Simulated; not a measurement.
# CrTlS₂: which moments are parallel?

CrTlS₂ (space group R3m, No. 160). Collinear spins, r²SCAN+U. Red arrows stand for moments up, blue ones for moments down; the arrows' direction in space is only a way to draw them. Other atoms are drawn small. Thin lines mark a cell that repeats in the calculation.

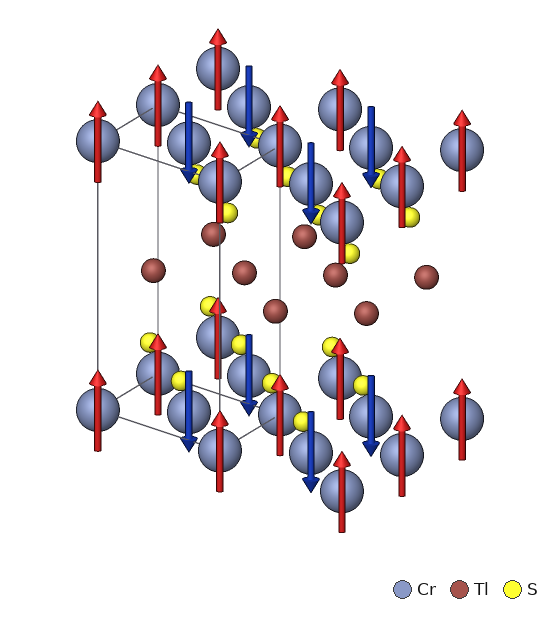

The Cr atoms carry 2.77 μB each, as the program attributes them to the atoms. Counted once each, as many moments point up as down, so the order is antiferromagnetic; the picture shows some atoms more than once. Seen from any one Cr atom, of the 6 Cr at 3.54 Å, 2 are parallel and 4 antiparallel; of the 6 Cr at 6.13 Å, 2 are parallel and 4 antiparallel. Whether this order is the lowest in energy takes runs of other orders to tell.

The run (SCF, r2SCAN+U, spin-polarised, TlCrS2, 8 atoms, k-mesh 10×10×5, cutoff 500 eV) took 4.8 min on 2 threads of Arm Neoverse V1, shared host.
